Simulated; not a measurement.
**Run report: VCl₂O, single-point calculation**

- system: VCl₂O (Immm, 4 atoms in the cell)
- method: DFT PBE+U, scalar-relativistic, plane waves, PAW, Ueff = 5 eV on V d, spin-polarised

The structure derives from a Materials Project entry. Figures and captions count atoms from 1; the log counts them from 0 in places.

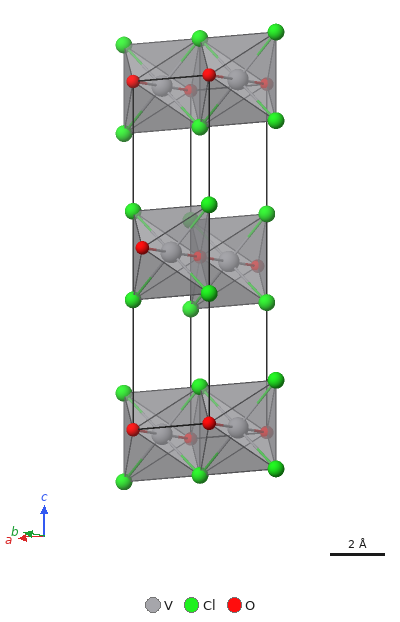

Fig. 1: The structure as given in the input (polyhedral view of the cell 2 times as large as that of the calculation, set on its symmetry axes, seen at an oblique angle; polyhedra are completed across the faces of the cell).

Summary

- outcome: converged
- space group (tolerance 0.01 Å): Immm (71)
- electrons treated: 33
- free energy: −5638.6186 eV
- Fermi energy: 3.146 eV
- gap on the k-point mesh: 0.97 eV
- net moment of the cell: 1.00 μB
- integrated absolute moment: 1.64 μB
- pressure: −0.32 GPa
- largest force (length of the vector): 0.043 eV/Å
- hardware: 1 thread of Arm Neoverse V1, 24 GiB of memory available, shared host
- wall time: 6.4 min
- peak memory: 2.4 GiB

The electronic state found may not be the lowest one. Notes on the run: the search outside the symmetry group is no proof of a minimum.

Input file
```yaml
crystal:
  lattice:
    - [-1.758944, 1.82108, 6.544549]
    - [1.758944, -1.82108, 6.544549]
    - [1.758944, 1.82108, -6.544549]
  atoms:
    - { symbol: V, position: [0.5, 0.0, 0.5], spin: 2.0 }
    - { symbol: Cl, position: [0.627182, 0.627182, 0.0] }
    - { symbol: Cl, position: [0.372818, 0.372818, 0.0] }
    - { symbol: O, position: [0.0, 0.0, 0.0] }
basis:
  ecutwfc: 420
kpoints:
  mp_grid: { grid: [16, 16, 16] }
hamiltonian:
  xc: pbe
  hubbard: { sites: [{ species: V, l: d, u_eff: 5.0 }] }
scf:
  occupations: { method: gaussian, width: 0.05 }
output:
  forces: true
  stress: true
  eigenvalues: true
  populations: true
magnetization:
  spin_polarized: true
```

Run as:
```bash
dft run input.yaml --threads 1 --pin off --max-ram 2560MiB --backend cpu --events-out ev --progress --plain --runs-dir out
```

Log
```
basis.fft_grid_basis auto: the FFT boxes are laid along the combinations [[1, 0, 1], [0, 1, 1], [0, 0, 1]] of the cell's own vectors, 3.642, 3.518 and 7.017 Å long. The dense box has 25×24×48 points. Along the cell's own vectors, as sized, it would have 48×48×48, 3.84 times as many. Of the 8 symmetry operations that the crystal satisfies within crystal.symmetry.tolerance (time reversal apart; of a slab, those that keep its plane) the dense box along the cell's own vectors carries 8, and the one as laid loses 6 of those. basis.fft_grid_basis: typed keeps the cell's own vectors: state it where this run's energies or levels are differenced outside the engine with another run's, or held beside a run that keeps those vectors.
V: projections on atomic orbitals take those of the free atom [Ne] 3s2 3p6 3d3 4s2, of charge +0.00 (hamiltonian.pseudopotentials.projection_atoms); the dataset's partial waves leave at most 5.8e-7 of an orbital's norm unspanned inside its sphere
Cl: projections on atomic orbitals take those of the free atom [Ne] 3s2 3p5, of charge +0.00 (hamiltonian.pseudopotentials.projection_atoms); the dataset's partial waves leave at most 2.1e-7 of an orbital's norm unspanned inside its sphere
O: projections on atomic orbitals take those of the free atom [He] 2s2 2p4, of charge +0.00 (hamiltonian.pseudopotentials.projection_atoms); the dataset's partial waves leave at most 1.9e-8 of an orbital's norm unspanned inside its sphere
Engine: dft, aarch64-unknown-linux-gnu
Pseudopotentials: kind: paw
Pseudopotential: V, paw, valence charge 13, recommended cutoff 420 eV (normal), V.paw
Pseudopotential: Cl, paw, valence charge 7, recommended cutoff 420 eV (normal), Cl.paw
Pseudopotential: O, paw, valence charge 6, recommended cutoff 420 eV (normal), O.paw
Functional definition: PBE
  parameter kappa = 0.804
  parameter beta = 0.06672455060314922
  exchange = pbe_x(kappa = kappa, mu = beta*pi^2/3)
  correlation = pbe_c(beta = beta)
Crystal: 4 atoms, lattice volume = 83.853 Å³
Basis set: ecut = 420 eV, 1639 PW (Γ), FFT grids on a1+a3, a2+a3, a3, exchange–correlation on 50×48×96 points (8 copies of the dense FFT grid, shifted against one another)
Bands: 22, of which v1, the nominal top of the filled ones, is band 17 counted from 1 (16 counted from 0)
Symmetry: 8 space group operations
Space group: Immm (ITA 71), of the structure as read, at distance tolerance 4.4e-5 Å
Magnetic group: BNS 71.533 (UNI 631), of the structure as read, at distance tolerance 4.4e-5 Å
k-points: 621 of 4096
Non-local potential: V, projectors of the file, l = 0: 3, l = 1: 2, l = 2: 3, l = 3: 1
Non-local potential: Cl, projectors of the file, l = 0: 2, l = 1: 2, l = 2: 2
Non-local potential: O, projectors of the file, l = 0: 2, l = 1: 2, l = 2: 1
PAW form: soft (Blöchl's): semilocal exchange-correlation on the pseudo side does not see the compensation charge
PAW one-centre angular grid: V, 590 points (default); XC on 64 Gauss nodes
PAW one-centre angular grid: Cl, 110 points (default); XC on 64 Gauss nodes
PAW one-centre angular grid: O, 110 points (default); XC on 64 Gauss nodes
Initial density: superposition of atomic densities (chi_scale 0.1, normalization cell, long waves kept (reshape's long-wave potential 0.11 eV rms))
Starting moments: Σ|m| = 2 μB on 1 of 4 sites
Initial wavefunctions: pseudopotential atomic-orbital guess
Functional: x = pbe(κ = 0.804, μ = 0.2195149727645171), c = pbe(β = 0.06672455060314922)
SCF iter   1: F=—  HF=-5638.081164 eV  |F-HF|=—  |Δ(HF+E_count)|=         —  Δρ=4.16e-2 (↑4.16e-2 ↓3.38e-2)  dr2=6.41e0  dr2_m=4.16e-1  M=1.046 μB ∫|m|=3.097 μB  β_m=1.00  ethr=3.10e-3  ⟨swp⟩=6.2  Hψ=125943  notcnv=0
preconditioner: auto → Kerker (q_TF=auto, 2.336 Å⁻¹)  [metal: Δε(μ)=0.002 eV  Ē_g=9.285 eV  σ=0.050 eV  W_gap=0.03  n_scr=20 (ndim 8)  ℏωp=20.3 eV  f_vac=0.137  D(μ)=2.13/eV (n_scr^D=12)]
spin=Collinear: Kerker preconditioning applied to the charge; magnetization (m = ρ↑ − ρ↓) channel mixes plain (no charge-response kernel on spin).
SCF iter   2: F=—  HF=-5638.131493 eV  |F-HF|=—  |Δ(HF+E_count)|=   5.03e-2  Δρ=2.02e-2 (↑2.02e-2 ↓1.48e-2)  dr2=1.20e0  dr2_m=6.79e-2  M=1.000 μB ∫|m|=2.776 μB  β_m=0.30  ethr=3.10e-3  ⟨swp⟩=2.9  Hψ=59846  notcnv=0  defer=1069
SCF iter   3: F=—  HF=-5638.278403 eV  |F-HF|=—  |Δ(HF+E_count)|=   1.47e-1  Δρ=1.61e-2 (↑1.61e-2 ↓1.04e-2)  dr2=5.59e-1  dr2_m=5.97e-2  M=1.000 μB ∫|m|=2.664 μB  β_m=0.30  ethr=3.10e-3  ⟨swp⟩=2.0  Hψ=31989  notcnv=0  defer=1069
SCF iter   4: F=—  HF=-5638.346761 eV  |F-HF|=—  |Δ(HF+E_count)|=   6.84e-2  Δρ=1.08e-2 (↑1.08e-2 ↓7.20e-3)  dr2=1.20e-1  dr2_m=5.08e-2  M=1.000 μB ∫|m|=2.534 μB  β_m=0.30  ethr=1.69e-3  ⟨swp⟩=2.2  Hψ=46001  notcnv=0  defer=1208
SCF iter   5: F=—  HF=-5638.428428 eV  |F-HF|=—  |Δ(HF+E_count)|=   8.17e-2  Δρ=9.32e-3 (↑9.32e-3 ↓7.02e-3)  dr2=4.66e-2  dr2_m=4.42e-2  M=1.000 μB ∫|m|=2.408 μB  β_m=0.30  ethr=3.64e-4  ⟨swp⟩=2.1  Hψ=42936  notcnv=0  defer=1208
SCF iter   6: F=—  HF=-5638.492244 eV  |F-HF|=—  |Δ(HF+E_count)|=   6.38e-2  Δρ=7.51e-3 (↑3.39e-3 ↓7.51e-3)  dr2=3.74e-2  dr2_m=2.00e-2  M=1.000 μB ∫|m|=2.403 μB  β_m=1.00  ethr=1.41e-4  ⟨swp⟩=2.2  Hψ=46419  notcnv=0  defer=1220
SCF iter   7: F=—  HF=-5638.531628 eV  |F-HF|=—  |Δ(HF+E_count)|=   3.94e-2  Δρ=2.76e-3 (↑2.76e-3 ↓2.70e-3)  dr2=5.84e-3  dr2_m=4.81e-3  M=1.000 μB ∫|m|=2.265 μB  β_m=0.30  ethr=1.13e-4  ⟨swp⟩=2.6  Hψ=46094  notcnv=0  defer=1220
SCF iter   8: F=—  HF=-5638.557796 eV  |F-HF|=—  |Δ(HF+E_count)|=   2.62e-2  Δρ=3.31e-3 (↑2.21e-3 ↓3.31e-3)  dr2=4.31e-3  dr2_m=4.93e-3  M=1.000 μB ∫|m|=2.217 μB  β_m=0.30  ethr=1.77e-5  ⟨swp⟩=2.0  Hψ=46258  notcnv=0  defer=1220
Mixer restart at iter 8: flushing history
spin-set hold released at iteration 8 (site moments contracting): the magnetisation degrees of freedom join the quasi-Newton model from the next iteration; the mixer history was flushed
SCF iter   9: F=—  HF=-5638.572730 eV  |F-HF|=—  |Δ(HF+E_count)|=   1.49e-2  Δρ=4.34e-3 (↑4.34e-3 ↓2.36e-3)  dr2=5.55e-3  dr2_m=8.53e-3  M=1.000 μB ∫|m|=2.140 μB  β_m=0.65  ethr=1.31e-5  ⟨swp⟩=1.7  Hψ=34883  notcnv=0  defer=1220
SCF iter  10: F=—  HF=-5638.593870 eV  |F-HF|=—  |Δ(HF+E_count)|=   2.11e-2  Δρ=3.71e-3 (↑3.71e-3 ↓2.64e-3)  dr2=2.81e-3  dr2_m=7.58e-3  M=1.000 μB ∫|m|=2.038 μB  β_m=0.60  ethr=1.31e-5  ⟨swp⟩=2.2  Hψ=50082  notcnv=0  defer=1220
SCF iter  11: F=—  HF=-5638.610914 eV  |F-HF|=—  |Δ(HF+E_count)|=   1.70e-2  Δρ=2.56e-3 (↑2.56e-3 ↓1.75e-3)  dr2=1.26e-3  dr2_m=3.48e-3  M=1.000 μB ∫|m|=1.868 μB  β_m=0.91  ethr=8.52e-6  ⟨swp⟩=2.4  Hψ=53655  notcnv=0  defer=1220
SCF iter  12: F=—  HF=-5638.618471 eV  |F-HF|=—  |Δ(HF+E_count)|=   7.56e-3  Δρ=7.08e-4 (↑4.90e-4 ↓7.08e-4)  dr2=1.23e-3  dr2_m=7.20e-5  M=1.000 μB ∫|m|=1.680 μB  β_m=0.96  ethr=3.83e-6  ⟨swp⟩=2.3  Hψ=54855  notcnv=0  defer=1220
SCF iter  13: F=—  HF=-5638.618630 eV  |F-HF|=—  |Δ(HF+E_count)|=   1.60e-4  Δρ=3.30e-4 (↑3.30e-4 ↓3.23e-4)  dr2=2.67e-4  dr2_m=1.19e-5  M=1.000 μB ∫|m|=1.640 μB  β_m=0.87  ethr=3.74e-6  ⟨swp⟩=2.2  Hψ=42120  notcnv=0  defer=1221
SCF iter  14: F=—  HF=-5638.618610 eV  |F-HF|=—  |Δ(HF+E_count)|=   2.05e-5  Δρ=2.12e-4 (↑2.12e-4 ↓1.39e-4)  dr2=9.41e-5  dr2_m=4.86e-6  M=1.000 μB ∫|m|=1.638 μB  β_m=0.94  ethr=8.10e-7  ⟨swp⟩=2.3  Hψ=43331  notcnv=0  defer=1221
SCF iter  15: F=—  HF=-5638.618606 eV  |F-HF|=—  |Δ(HF+E_count)|=   3.79e-6  Δρ=6.84e-5 (↑6.84e-5 ↓2.42e-5)  dr2=3.85e-6  dr2_m=1.48e-6  M=1.000 μB ∫|m|=1.642 μB  β_m=0.97  ethr=2.85e-7  ⟨swp⟩=1.3  Hψ=26644  notcnv=0  defer=1221
SCF iter  16: F=—  HF=-5638.618610 eV  |F-HF|=—  |Δ(HF+E_count)|=   4.05e-6  Δρ=1.95e-5 (↑1.95e-5 ↓8.69e-6)  dr2=1.17e-6  dr2_m=4.37e-8  M=1.000 μB ∫|m|=1.638 μB  β_m=0.98  ethr=1.17e-8  ⟨swp⟩=2.2  Hψ=46011  notcnv=0  defer=1221
SCF iter  17: F=—  HF=-5638.618610 eV  |F-HF|=—  |Δ(HF+E_count)|=   5.49e-8  Δρ=4.36e-6 (↑3.24e-6 ↓4.36e-6)  dr2=1.26e-7  dr2_m=3.91e-9  M=1.000 μB ∫|m|=1.638 μB  β_m=0.99  ethr=3.54e-9  ⟨swp⟩=1.6  Hψ=32280  notcnv=0  defer=1221
iter 18 met the thresholds in force, and the SCF goes on: an eigenvalue changes by 0.87 meV, over its tolerance of 0.50 meV (output.eigenvalues, Limitations)
SCF iter  18: F=-5638.618610 eV  HF=-5638.618610 eV  |F-HF|=2.20e-8  |Δ(HF+E_count)|=   2.93e-8  Δρ=2.95e-6 (↑2.95e-6 ↓1.87e-6)  dr2=3.34e-8  dr2_m=6.47e-10  M=1.000 μB ∫|m|=1.638 μB  β_m=1.00  ethr=3.03e-10  ⟨swp⟩=10.3  Hψ=104349  notcnv=0
iter 19 met the thresholds in force, and the SCF goes on: an eigenvalue changes by 0.66 meV, over its tolerance of 0.50 meV (output.eigenvalues, Limitations)
SCF iter  19: F=-5638.618610 eV  HF=-5638.618610 eV  |F-HF|=1.48e-8  |Δ(HF+E_count)|=   2.44e-9  Δρ=2.45e-6 (↑2.45e-6 ↓1.63e-6)  dr2=1.71e-8  dr2_m=1.57e-10  M=1.000 μB ∫|m|=1.638 μB  β_m=1.00  ethr=1.01e-10  ⟨swp⟩=1.2  Hψ=72077  notcnv=0
Mixer restart at iter 19: flushing history
SCF iter  20: F=-5638.618610 eV  HF=-5638.618610 eV  |F-HF|=5.43e-7  |Δ(HF+E_count)|=   7.55e-8  Δρ=1.50e-5 (↑1.50e-5 ↓8.92e-6)  dr2=6.02e-7  dr2_m=7.48e-9  M=1.000 μB ∫|m|=1.638 μB  β_m=1.00  ethr=5.19e-11  ⟨swp⟩=2.0  Hψ=46586  notcnv=0  κ⁻¹=1.0e0(r=1)
SCF iter  21: F=-5638.618610 eV  HF=-5638.618610 eV  |F-HF|=7.46e-11  |Δ(HF+E_count)|=   7.73e-8  Δρ=2.31e-7 (↑2.31e-7 ↓1.77e-7)  dr2=1.23e-10  dr2_m=6.95e-12  M=1.000 μB ∫|m|=1.638 μB  ethr=5.19e-11  ⟨swp⟩=2.0  Hψ=86722  notcnv=0
SCF 1 converged in 21 iterations: F = -5638.618610 eV  dr2 = 1.23e-10
  greatest PAW one-centre occupation: 1.000 electrons in one spin orbital (limit 2), on the V atom at site 0 (counted from 0), in its partial waves of l = 0
Symmetry: 4 space group operations
k-points: 1098 of 4096
Initial density: read from a saved state, or passed on in memory by an earlier SCF of this step, an earlier step, the calling program or the single point that the run made first
Starting moments: Σ|m| = 2 μB on 1 of 4 sites; this step starts from the density that it was given
Initial wavefunctions: those read from a saved state, or passed on in memory by an earlier step or the calling program
iter 1 solved again at ethr=1.00e-12 eV; its pass at ethr=3.03e-6 eV (dr2=1.23e-10 eV) is discarded
SCF iter   1: F=—  HF=-5638.618610 eV  |F-HF|=—  |Δ(HF+E_count)|=         —  Δρ=2.29e-7 (↑2.29e-7 ↓1.75e-7)  dr2=1.21e-10  dr2_m=7.07e-12  M=1.000 μB ∫|m|=1.638 μB  ethr=1.00e-12  ⟨swp⟩=7.3  Hψ=193047  notcnv=0
preconditioner: auto → Resta (q_TF=auto, 2.336 Å⁻¹)  ε∞=5.4  [insulator: Δε(μ)=0.972 eV  Ē_g=9.618 eV  σ=0.050 eV  W_gap=1.00  n_scr=20 (ndim 8)  ℏωp=20.3 eV  f_vac=0.171  D(μ)=0.00/eV (n_scr^D=0)  ε∞_Penn≈5.4]
spin=Collinear: Resta preconditioning applied to the charge; magnetization (m = ρ↑ − ρ↓) channel mixes plain (no charge-response kernel on spin).
SCF iter   2: F=-5638.618610 eV  HF=-5638.618610 eV  |F-HF|=1.48e-9  |Δ(HF+E_count)|=  2.56e-10  Δρ=8.20e-7 (↑8.20e-7 ↓5.75e-7)  dr2=1.64e-9  dr2_m=1.69e-11  M=1.000 μB ∫|m|=1.638 μB  ethr=1.00e-12  ⟨swp⟩=4.0  Hψ=112481  notcnv=0
SCF 2 converged in 2 iterations: F = -5638.618610 eV  dr2 = 1.64e-9
SCF converged after 21 iterations
an eigenvalue changed by more than its tolerance at an iteration that met the thresholds in force, so the SCF went on 2 times, its first undamped step at iteration 19: the last check found none over its tolerance
Magnetization: 1.0000 μB (17.0000 up, 16.0000 down)
Absolute magnetization: 1.6382 μB (∫|ρ↑−ρ↓|, with the PAW one-centre terms)
Spin contamination: 0.0598 ħ² per cell (⟨S²⟩ above its minimum at these occupations)
Per-site moments (μB) at R_I (Å): [(0.9240744882773179, 0.7511955), (-0.046333458666767406, 0.9989913980171943), (-0.04633345866676753, 0.9989913980171944), (-0.17708916722891363, 0.7511955)]
Free energy (F): -5638.618610 eV
Harris-Foulkes:  -5638.618610 eV  (|F-HF|=7.46e-11)
Internal energy: -5638.618610 eV  (E = F + TS)
E sigma→0 (E₀):  -5638.618610 eV
Fermi energy:    3.146293 eV
--- Per-component energies (eV) ---
  E_band       = -402.429196
  E_kinetic    = 827.419302
  E_local      = -3422.159030  (includes V_loc(G=0)·N_el)
  E_nonlocal   = 54.793983
  E_hartree    = 1429.550494
  E_xc         = -416.593012
  E_vxc        = -500.884520  (∫ρ·V_xc dr)
  E_hubbard    = 3.968771  (on-site DFT+U / exact-exchange correction)
  E_vhub       = -0.061782  (the Hubbard potential's part of the band-sum identity)
  E_paw        = -2585.538841  (= ΣΔE_a)
  E_vpaw       = -220.641325  (= ΣTr[D̂ρ^β])
  E_aug_tail   = 0.002855  (compensation charges beyond the density's cutoff)
  E_ewald      = -1530.063133
  E_smearing   = -0.000000  (= −TS)
  E_closure    = -0.000000  (closes the sum)
  Σ components = -5638.618610   (vs F -5638.618610, Δ=0.00e0)
--- Forces (eV/Å), atoms counted from 1 ---
  atom   1  V     -0.00000000     0.00000000     0.00000000
  atom   2  Cl    -0.00000000     0.00000000     0.04343622
  atom   3  Cl     0.00000000     0.00000000    -0.04343622
  atom   4  O     -0.00000000     0.00000000     0.00000000
  max |Σ_I F_I| component: 5.44e-29 eV/Å
--- Stress (GPa, compression-positive) ---
        0.998197       0.000000       0.000000
        0.000000      -2.525070      -0.000000
        0.000000      -0.000000       0.576845
  P = ⅓ Tr σ = -0.3167 GPa (-3.167 kbar)
--- Band table (eV; the first three rows and the last of 1242) ---
  k-point 0 ↑: bands = ["-62.9158", "-36.8256", "-36.6059", "-36.5896", "-14.3472", "-11.1508", "-10.7668", "-2.0515", "0.2630", "0.3194", "0.6572", "0.7975", "0.9592", "1.7043", "2.2594", "2.5247", "2.5781", "3.7035", "4.3331", "5.2781", "5.8123", "9.8349"]
  k-point 1 ↑: bands = ["-62.9157", "-36.8273", "-36.6056", "-36.5907", "-14.3097", "-11.1358", "-10.7562", "-2.0119", "0.1695", "0.2053", "0.5346", "0.8289", "0.8349", "1.7239", "2.2958", "2.3654", "2.5143", "3.8791", "4.3476", "5.4686", "5.7793", "10.0175"]
  k-point 2 ↑: bands = ["-62.9154", "-36.8322", "-36.6048", "-36.5936", "-14.2015", "-11.0920", "-10.7264", "-1.8960", "-0.2325", "0.0440", "0.2958", "0.6145", "0.8005", "1.7060", "1.8087", "2.4411", "2.5238", "4.2190", "4.4414", "5.7142", "5.9332", "10.4751"]
  k-point 620 ↓: bands = ["-61.6685", "-36.1425", "-35.0883", "-35.0855", "-14.5747", "-11.1017", "-10.9125", "-0.2741", "0.1965", "0.5150", "0.5594", "0.6185", "1.5732", "1.9732", "2.2449", "2.3859", "5.2515", "5.6307", "5.9868", "6.5179", "6.9093", "10.9234"]
Occupation matrices written to [file]
--- Löwdin populations: 4 sites ---
  site symbol       q [e]    m [muB]
     0      V     11.6442     1.3352
     1     Cl      7.3025    -0.0600
     2     Cl      7.3025    -0.0600
     3      O      6.6186    -0.2289
  spilling = 0.004007 (of n_electrons = 33.000000)
```

File populations.tsv
```
# site	symbol	l	j	q_up	q_dn
# orbitals = lowdin
# n_electrons = 33.000000
# spilling = 0.004007
# projection_atom_V: [Ne] 3s2 3p6 3d3 4s2
# projection_atom_Cl: [Ne] 3s2 3p5
# projection_atom_O: [He] 2s2 2p4
0	V	0_3S	-	0.996431	0.996762
0	V	0_4S	-	0.234757	0.218089
0	V	1_3P	-	2.996359	2.996832
0	V	2_3D	-	2.262128	0.942807
1	Cl	0_3S	-	0.957607	0.957356
1	Cl	1_3P	-	2.663651	2.723875
2	Cl	0_3S	-	0.957607	0.957356
2	Cl	1_3P	-	2.663651	2.723875
3	O	0_2S	-	0.898201	0.902566
3	O	1_2P	-	2.296666	2.521188
```

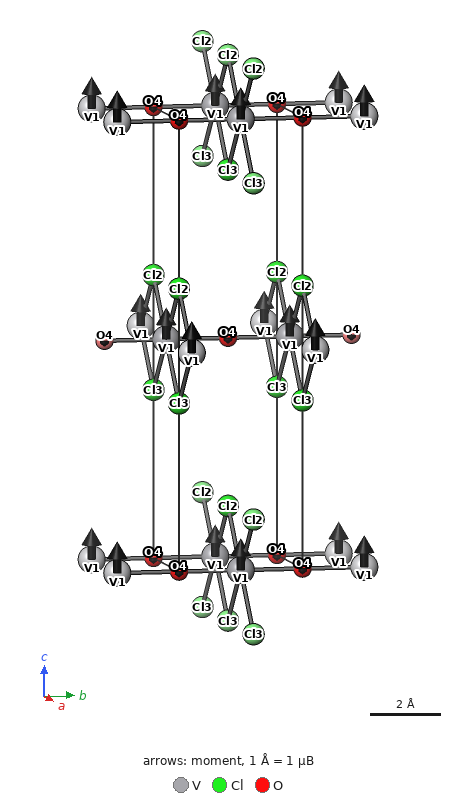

Fig. 2: Magnetic moments of the sites as black arrows (ball-and-stick view of the cell 2 times as large as that of the calculation, set on its symmetry axes, seen slightly off an axis; neighbours outside the cell are drawn fainter; atoms are numbered from 1 in the order of the input); small moments hardly show. The run is collinear, so the axis drawn is arbitrary. Site moments: V1 (0.92 μB); O4 (−0.18 μB). They are counted near the atoms and needn't add up to the moment of the cell.

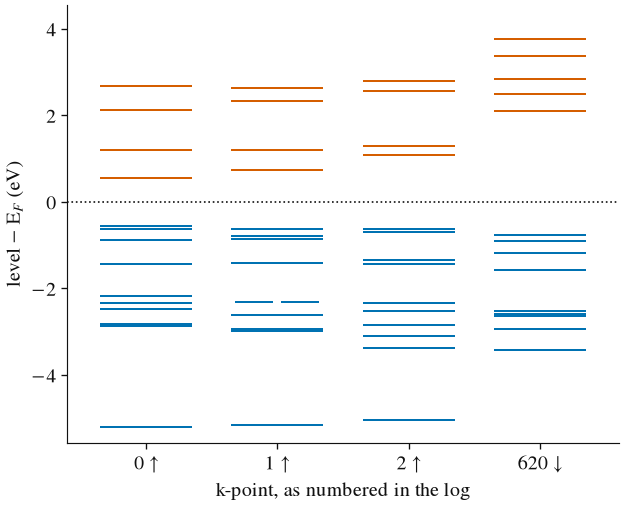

Fig. 3: Kohn–Sham levels near the Fermi level (dotted) at the few k-points that the log prints; levels within 0.02 eV of each other stand side by side. Among these points the highest filled and lowest empty levels are 1.13 eV apart; the gap on the full mesh, 0.97 eV, has an edge at a point that isn't printed.
